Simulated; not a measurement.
# CuI (Marshite, F-43m): phonons up a ladder of methods

Wanted: the same phonon run on CuI (Marshite, F-43m) at several levels of theory.

Method: DFT LDA, scalar-relativistic, plane waves, PAW; PAW set soft_1, in the first sound run; inputs show where later runs differ.

**What experiment says.**

For CuI, zinc blende (gamma) (solution-grown single crystal, 10 K), “Determination of acoustic phonon anharmonicities via second-order Raman scattering in CuI” (2023, arxiv:2305.18931) gives, by first-order Raman scattering: Raman mode (TO at Gamma) 133.3 cm⁻¹ [the paper's Table II gives 132.2 cm-1 for the same TO mode at 9 K].

Report form: the programs' logs are mostly left out.

The database entry behind the starting cell differs from later determinations by our own check (about 0.15 % long (mineral sample)), so it need not match the best structure at ambient conditions.

## 1. The starting structure

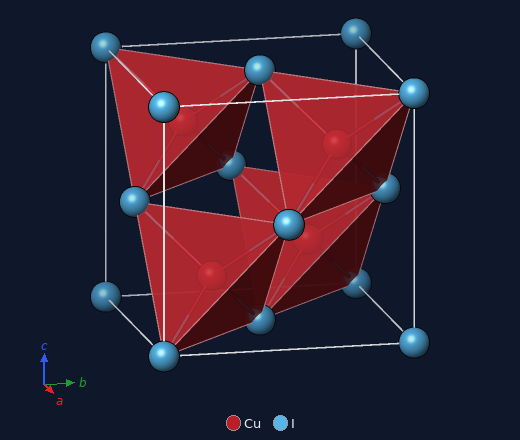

Start, viewed slightly off an axis; copper red, iodine blue. This picture shows the conventional cell, with its axes. Bonds to atoms that aren't drawn are left out. Some periodic images of atoms are drawn too.

## 2. Relaxation

The cell and atoms are relaxed, since residual forces and stress would shift the frequencies.

File input.yaml:

```yaml
crystal:
  lattice:
    - [0.0, 3.0315, 3.0315]
    - [3.0315, 0.0, 3.0315]
    - [3.0315, 3.0315, 0.0]
  atoms:
    - { symbol: Cu, position: [0.25, 0.25, 0.25] }
    - { symbol: I, position: [0.0, 0.0, 0.0] }
kpoints:
  mp_grid: { grid: [8, 8, 8] }
hamiltonian:
  xc: lda
  pseudopotentials: { kind: paw, paw: { folder: soft_1 }, xc_functional: pbe }
scf:
  occupations: { method: gaussian, width: 0.02 }
output:
  forces: true
  stress: true
  eigenvalues: true
relax:
  adjacent_minimum: "off"
  f_tol: 0.005
  max_steps: 80
  cell: { stress_tol: 0.05 }
```

Launch:

```console
dft run input.yaml --threads 8 --pin off --max-ram 16384MiB --backend cpu --events-out ev --progress --plain --runs-dir out
```

Elapsed: 2.7 s, on 8 threads of AMD EPYC 7B13 (Zen 3), shared host; peak memory 0.49 GiB.

Step by step:

| step | energy less that of the first step (eV) | largest force component (eV/Å) | pressure (GPa) | volume (Å³) |
| --- | --- | --- | --- | --- |
| 1 | 0.0000 | 0.0000 | -4.44 | 55.72 |
| 2 | -0.0845 | 0.0000 | 0.29 | 50.09 |
| 3 | -0.0846 | 0.0000 | -0.07 | 50.40 |
| 4 | -0.0846 | 0.0000 | 0.00 | 50.34 |
| 5* | -0.0827 | 0.0000 | -0.01 | 50.34 |

Relaxation steps marked * repeat the geometry before them on a plane-wave basis chosen anew for their cell, so energy and pressure can jump there.

Forces are held to the 24 operations that the run works with; a distortion that breaks them can't arise in this run.

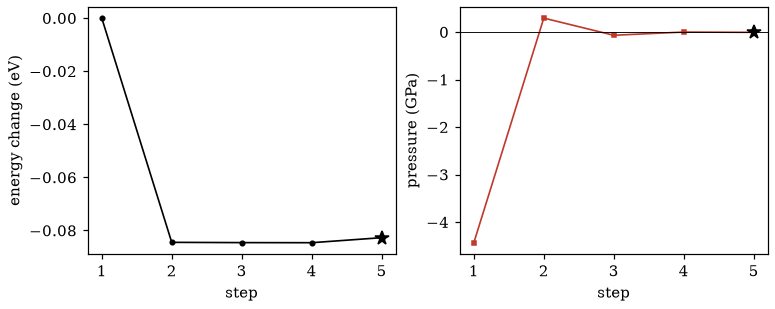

Energy and pressure along the relaxation. Stars mark steps on a basis chosen anew.

| conventional cell, symmetrised | before | after | change |
| --- | --- | --- | --- |
| a (Å) | 6.063 | 5.861 | -3.3 % |
| b (Å) | 6.063 | 5.861 | -3.3 % |
| c (Å) | 6.063 | 5.861 | -3.3 % |
| volume (Å³/atom) | 27.86 | 25.17 | -9.6 % |

Final coordinates:

```
Cu I
1.0
     0.00000    2.93068    2.93068
     2.93068    0.00000    2.93068
     2.93068    2.93068    0.00000
Cu I
1 1
Cartesian
  1.4653 1.4653 1.4653
  0.0000 0.0000 0.0000
```

This step gave:

* pressure: -0.006430 GPa
* gap on the k-mesh: 1.225 eV
* volume per atom: 25.17 Å³
* direct gap on mesh: 1.225 eV

In this step the volume went from 27.86 to 25.17 Å³/atom.

## 3. Relaxation

The relaxation is repeated from its end on the same settings, as a check that it has come to rest.

Edit input.yaml of step 2 so:

```diff
@@ -2,5 +2,5 @@
   lattice:
-    - [0.0, 3.0315, 3.0315]
-    - [3.0315, 0.0, 3.0315]
-    - [3.0315, 3.0315, 0.0]
+    - [0.0, 2.9306765916, 2.9306765916]
+    - [2.9306765916, 0.0, 2.9306765916]
+    - [2.9306765916, 2.9306765916, 0.0]
   atoms:
```

Elapsed: 1.2 s, on 8 threads; peak memory 0.5 GiB.

Little changed from the start: no atom moved by 0.005 Å and no cell edge by 0.1 %.

Numbers from this step:

| Item | Value |
| --- | --- |
| pressure | -0.006423 GPa |

In this step the volume went from 25.17 to 25.17 Å³/atom.

## 4. Relaxing to small forces for the phonons, k-mesh 8×8×8

Phonons need a cell at rest on their own settings, so the relaxation is repeated with tight tolerances on forces and stress, using the mesh and the filling of the phonon run that follows.

input.yaml, the sections that differ from step 3:

```yaml
scf:
  occupations: { method: fixed }
output:
  forces: true
  stress: true
  eigenvalues: true
  write_density: true
  write_potential: true
  elf: true
  volumetric_format: npy
relax:
  adjacent_minimum: "off"
  f_tol: 0.001
  max_steps: 60
  cell: { stress_tol: 0.01 }
# crystal, kpoints, hamiltonian: as in step 3
```

Wall time 1.3 s (8 threads); peak memory 0.5 GiB; 7.3 s of CPU time.

Little changed from the start: no atom moved by 0.005 Å and no cell edge by 0.1 %.

This step gave:

```yaml
pressure: -0.006429 GPa
```

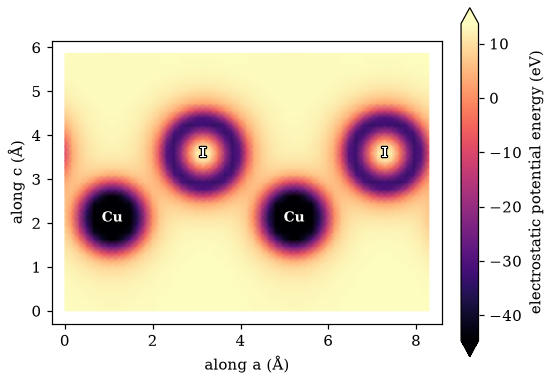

Electrostatic potential energy in the ac plane of a cell with a along [110], b along [-110] and c along [001] of the cube at fractional y = 0.000, with atoms of Cu and I within 0.2 Å of it. With pseudopotentials it is smooth inside the atoms' cores, unlike the true potential. The map starts off the cell's origin, so that atoms lie inside it.

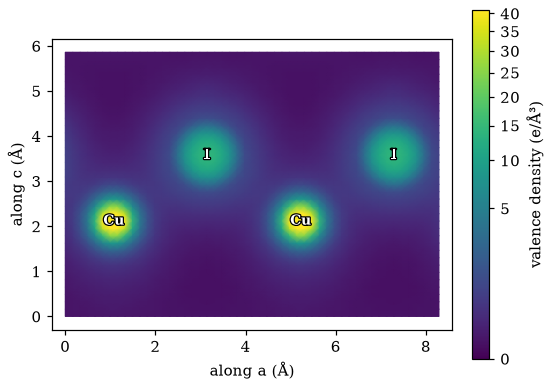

Valence density in the ac plane of a cell with a along [110], b along [-110] and c along [001] of the cube at fractional y = 0.000, with atoms of Cu and I within 0.2 Å of it. It is the smooth field of the valence electrons, not physical close to the nuclei. The map starts off the cell's origin, so that atoms lie inside it. The colour scale is stretched toward low values.

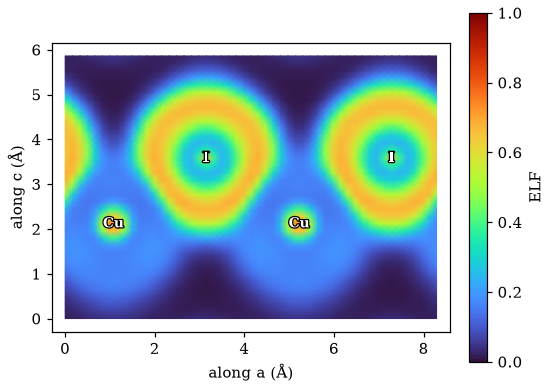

ELF in the ac plane of a cell with a along [110], b along [-110] and c along [001] of the cube at fractional y = 0.000, with atoms of Cu and I within 0.2 Å of it. It is the smooth field of the valence electrons, not physical close to the nuclei. The map starts off the cell's origin, so that atoms lie inside it.

The forces vanish by symmetry and the pressure is -0.006 GPa, within the tolerances set. The cell now holds 25.17 Å³/atom.

## 5. A first phonon run

The phonons are first tried on the mesh that the gap suggested.

input.yaml, the sections that differ from step 4:

```yaml
output:
  eigenvalues: true
phonons:
  method: dfpt
  dielectric: true
  rigid_motions: translations
  raman: true
# crystal, kpoints, hamiltonian, scf: as in step 4
# relax: removed
```

Run time: 49 s. Hardware: 8 threads; peak memory 1.3 GiB; 5.8 min of CPU time.

Numbers from this step:

| Quantity | Value |
| --- | --- |
| sum-rule residual before enforcement | 4.89e-5 eV/Å² |
| miss of the charge sum rule | 7.31e-4 e |
| estimated error of the dielectric tensor | 0.02394 |
| estimated error of the Born charges | 0.01989 e |
| point group | -43m |
| highest optical mode at the zone centre (no LO-TO term) | 155.3 cm⁻¹ |
| lowest optical zone-centre mode | 155.3 cm⁻¹ |
| mean high-frequency dielectric constant | 6.819 |
| largest Born charge (third of the trace) | 0.9603 e |
| mean static dielectric constant | 7.702 |
| top of the zone-centre spectrum with the field | 165.0 cm⁻¹ |

The highest optical mode at Γ without the field comes at 155.3 cm⁻¹, but the log warns of the mesh: “the force constants stand on the 8×8×8 k-mesh, whose period is 12.36 times the interband length at k = (0.0000, 0.0000, 0.0000), direct gap 1.225 eV, under 14: take them and everything formed from them as unconverged”.

## 6. Relaxing to small forces for the phonons, k-mesh 12×12×12

The k mesh is raised to 12×12×12 since a zone-centre run on the first mesh warned that it was too coarse for the force constants, and the cell is relaxed again on it.

input.yaml, the sections that differ from step 5:

```yaml
kpoints:
  mp_grid: { grid: [12, 12, 12] }
output:
  forces: true
  stress: true
  eigenvalues: true
relax:
  adjacent_minimum: "off"
  f_tol: 0.001
  max_steps: 60
  cell: { stress_tol: 0.01 }
# crystal, hamiltonian, scf: as in step 5
# phonons: removed
```

Wall time 2.2 s (8 threads); peak memory 0.55 GiB; 14 s of CPU time.

Little changed from the start: no atom moved by 0.005 Å and no cell edge by 0.1 %.

This step gave:

| Property | Result |
| --- | --- |
| pressure | -0.009626 GPa |

The forces vanish by symmetry and the pressure is -0.010 GPa, within the tolerances set. The cell now holds 25.17 Å³/atom.

## 7. Phonons at this level, level LDA, PAW; PAW set soft 1

Phonons at the base level, against which the other rungs are read.

Edit input.yaml of step 6 so:

```diff
@@ -16,9 +16,7 @@
 output:
-  forces: true
-  stress: true
   eigenvalues: true
-relax:
-  adjacent_minimum: "off"
-  f_tol: 0.001
-  max_steps: 60
-  cell: { stress_tol: 0.01 }
+phonons:
+  method: dfpt
+  dielectric: true
+  rigid_motions: translations
+  raman: true
```

Run time: 2.2 min. Hardware: 8 threads; peak memory 2.1 GiB.

This step gave:

```
sum-rule residual before enforcement           : 5.73e-5 eV/Å²
miss of the charge sum rule                    : 8.71e-4 e
estimated error of the dielectric tensor       : 0.01814
estimated error of the Born charges            : 0.02003 e
largest Born charge (third of the trace)       : 0.9604 e
mean static dielectric constant                : 7.701
top of the zone-centre spectrum with the field : 165.1 cm⁻¹
```

Without the LO-TO term. Patterns of degenerate modes are one choice out of their space. Modes at Γ, with each element's share of the kinetic energy:

| mode | frequency (cm⁻¹) | symmetry | Cu % | I % |
| --- | --- | --- | --- | --- |
| 1 | 0.0 | acoustic | 33 | 67 |
| 2 | 0.0 | acoustic | 33 | 67 |
| 3 | 0.0 | acoustic | 33 | 67 |
| 4 | 155.3 | T2 | 67 | 33 |
| 5 | 155.3 | T2 | 67 | 33 |
| 6 | 155.3 | T2 | 67 | 33 |

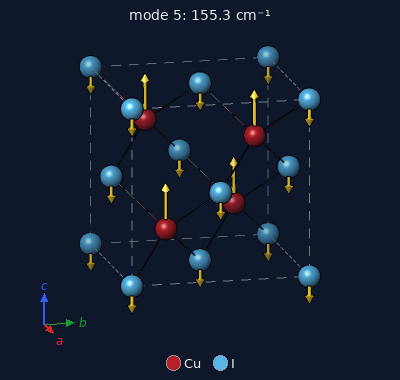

Displacement patterns of mode 5 at Γ; arrows are exaggerated. Bonds to atoms that aren't drawn are left out. Some periodic images of atoms are drawn too.

Optical modes at the zone centre, without and with the macroscopic field of the longitudinal modes; each column is sorted by frequency, so a row need not hold one and the same mode. Modes with and without the field, by row:

| rank among optical modes | no field (cm⁻¹) | q along (1, 0, 0) (cm⁻¹) |
| --- | --- | --- |
| 1 | 155.3 | 155.3 |
| 2 | 155.3 | 155.3 |
| 3 | 155.3 | 165.1 |

High-frequency dielectric tensor:

```
6.82 0.00 0.00
0.00 6.82 0.00
0.00 0.00 6.82
```

Born charge (rows field, columns displacement) (e), principal values of the symmetric part by kind of site:

| atom | atoms with these values | low | middle | high | mean |
| --- | --- | --- | --- | --- | --- |
| Cu1 | 1 | 0.9604 | 0.9604 | 0.9604 | 0.9604 |
| I2 | 1 | -0.9604 | -0.9604 | -0.9604 | -0.9604 |

In full for Cu1:

```
0.9604 0.0000 0.0000
0.0000 0.9604 0.0000
0.0000 0.0000 0.9604
```

Transverse modes. Lines of the infrared spectrum (strongest = 100):

| position (cm⁻¹) | label | relative intensity |
| --- | --- | --- |
| 155 | T2 | 100 |

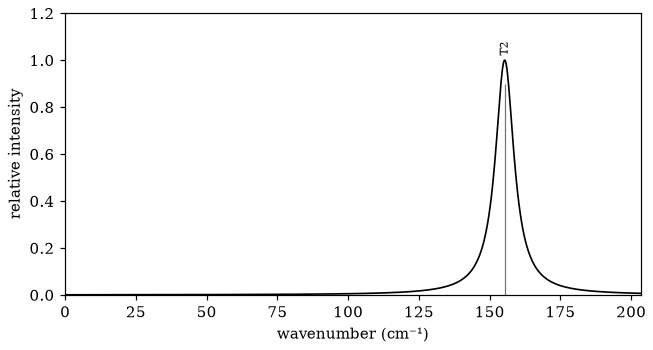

The infrared spectrum, broadened with Lorentzians of width 8 cm⁻¹; bars mark the lines.

Activity x (w_L - w)^4 (n + 1)/w, 532 nm, 300 K; the tensors are static ones, while 532 nm light lies above the computed direct gap, where resonance would change the heights; modes without the macroscopic field alone. Raman lines, with heights relative to the strongest:

| position (cm⁻¹) | label | relative intensity |
| --- | --- | --- |
| 155 | T2 | 100 |

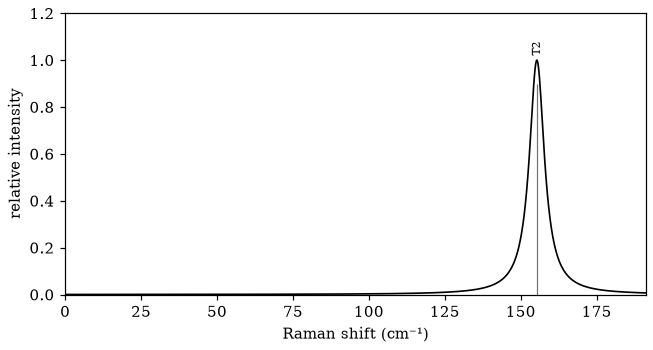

The Raman spectrum, broadened with Lorentzians of width 6 cm⁻¹; bars mark the lines.

The highest optical mode at Γ without the field is now 155.3 cm⁻¹, +0.0 cm⁻¹ against the first mesh.

## 8. Relaxation at the next level, level PBE, PAW; PAW set soft 1

PBE is the common GGA; it tends to give cells a little large. The cell is relaxed at this level first, starting from the base cell; the level goes from LDA, PAW; PAW set soft_1 to PBE, PAW; PAW set soft_1.

This step: DFT PBE, scalar-relativistic, plane waves, PAW; PAW set soft_1.

input.yaml, the sections that differ from step 7:

```yaml
hamiltonian:
  xc: pbe
  pseudopotentials: { kind: paw, paw: { folder: soft_1 } }
output:
  forces: true
  stress: true
  eigenvalues: true
relax:
  adjacent_minimum: "off"
  f_tol: 0.001
  max_steps: 60
  cell: { stress_tol: 0.01 }
# crystal, kpoints, scf: as in step 7
# phonons: removed
```

Elapsed: 6.9 s, on 8 threads; peak memory 0.59 GiB; 46 s of CPU time.

Step by step:

| step | energy less that of the first step (eV) | largest force component (eV/Å) | pressure (GPa) | volume (Å³) |
| --- | --- | --- | --- | --- |
| 1 | 0.0000 | 0.0000 | 5.65 | 50.34 |
| 2 | -0.0879 | 0.0000 | 0.64 | 55.28 |
| 3 | -0.0893 | 0.0000 | 0.13 | 55.98 |
| 4 | -0.0893 | 0.0000 | 0.00 | 56.16 |
| 5* | -0.0911 | 0.0000 | -0.03 | 56.16 |
| 6 | -0.0911 | 0.0000 | 0.00 | 56.12 |
| 7* | -0.0911 | 0.0000 | 0.00 | 56.12 |

Relaxation steps marked * repeat the geometry before them on a plane-wave basis chosen anew for their cell, so energy and pressure can jump there.

The run keeps the 24 symmetry operations that it works with, so distortions that break them were not tested.

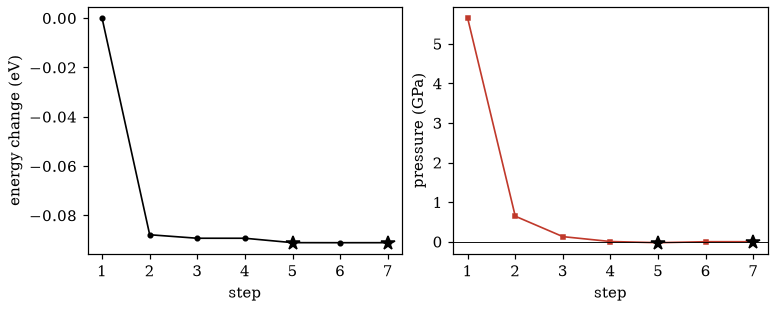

Energy and pressure along the relaxation. Stars mark steps on a basis chosen anew.

| conventional cell, symmetrised | before | after | change |
| --- | --- | --- | --- |
| a (Å) | 5.861 | 6.078 | +3.7 % |
| b (Å) | 5.861 | 6.078 | +3.7 % |
| c (Å) | 5.861 | 6.078 | +3.7 % |
| volume (Å³/atom) | 25.17 | 28.06 | +11.5 % |

Final coordinates:

```cif
data_structure
_symmetry_space_group_name_H-M 'P 1'
_symmetry_Int_Tables_number 1
_cell_length_a 4.2975
_cell_length_b 4.2975
_cell_length_c 4.2975
_cell_angle_alpha 60.000
_cell_angle_beta 60.000
_cell_angle_gamma 60.000
_cell_volume 56.12
loop_
_atom_site_label
_atom_site_type_symbol
_atom_site_fract_x
_atom_site_fract_y
_atom_site_fract_z
_atom_site_occupancy
Cu1 Cu 0.25000 0.25000 0.25000 1
I2 I 0.00000 0.00000 0.00000 1
```

Numbers from this step:

| Property | Result |
| --- | --- |
| pressure | -4.72e-4 GPa |
| gap on the k-mesh | 1.100 eV |
| volume per atom | 28.06 Å³ |
| direct gap on mesh | 1.100 eV |

The volume is 28.06 Å³/atom, +11.5 % against the base level.

The cell grew by 11.5 % in volume.

## 9. Phonons at this level, level PBE, PAW; PAW set soft 1

Phonons at this level's own cell.

input.yaml, the sections that differ from step 8:

```yaml
crystal:
  lattice:
    - [0.0, 3.0388137017, 3.0388137017]
    - [3.0388137017, 0.0, 3.0388137017]
    - [3.0388137017, 3.0388137017, 0.0]
  atoms:
    - { symbol: Cu, position: [0.25, 0.25, 0.25] }
    - { symbol: I, position: [0.0, 0.0, 0.0] }
output:
  eigenvalues: true
phonons:
  method: dfpt
  dielectric: true
  rigid_motions: translations
# kpoints, hamiltonian, scf: as in step 8
# relax: removed
```

Elapsed: 36 s, on 8 threads; peak memory 1.6 GiB; 4.2 min of CPU time.

Without the LO-TO term. Patterns of degenerate modes are one choice out of their space. The modes at Γ (shares of kinetic energy by element, %):

| mode | frequency (cm⁻¹) | symmetry | Cu % | I % |
| --- | --- | --- | --- | --- |
| 1 | 0.0 | acoustic | 33 | 67 |
| 2 | 0.0 | acoustic | 33 | 67 |
| 3 | 0.0 | acoustic | 33 | 67 |
| 4 | 122.7 | T2 | 67 | 33 |
| 5 | 122.7 | T2 | 67 | 33 |
| 6 | 122.7 | T2 | 67 | 33 |

The highest optical mode at the zone centre (no LO-TO term) is 122.7 cm⁻¹, -32.6 cm⁻¹ against the base run, at a volume +11.5 % from the base.

## 10. Relaxation at the next level, level PBE+D3(BJ), PAW; PAW set soft 1, dispersion d3bj

PBE is the common GGA; it tends to give cells a little large. A dispersion correction is added, which pulls weakly bound parts together and so changes the cell and the soft modes. The cell is relaxed at this level first, starting from the base cell; the level goes from LDA, PAW; PAW set soft_1 to PBE+D3(BJ), PAW; PAW set soft_1. More than one thing changes, so a shift can't be laid on one alone.

This step: DFT PBE+D3(BJ), scalar-relativistic, plane waves, PAW; PAW set soft_1.

File input.yaml:

```yaml
crystal:
  lattice:
    - [0.0, 2.9306765916, 2.9306765916]
    - [2.9306765916, 0.0, 2.9306765916]
    - [2.9306765916, 2.9306765916, 0.0]
  atoms:
    - { symbol: Cu, position: [0.25, 0.25, 0.25] }
    - { symbol: I, position: [0.0, 0.0, 0.0] }
kpoints:
  mp_grid: { grid: [12, 12, 12] }
hamiltonian:
  xc: pbe
  dispersion: d3bj
  pseudopotentials: { kind: paw, paw: { folder: soft_1 } }
scf:
  occupations: { method: fixed }
output:
  forces: true
  stress: true
  eigenvalues: true
relax:
  adjacent_minimum: "off"
  f_tol: 0.001
  max_steps: 60
  cell: { stress_tol: 0.01 }
```

Wall time 6.5 s (8 threads); peak memory 0.58 GiB; 43 s of CPU time.

(Part 1 of 2 ends here.)

[Logs are printed without paths, hosts, clocks, repeated set-up lines and the standing remarks that a program may print on its own settings, such as how far it seeks lower states.]

[Hosts, paths, dates, database ids (printed as entryN), source tags and the programs' standing remarks are cut or masked in the printed files.]
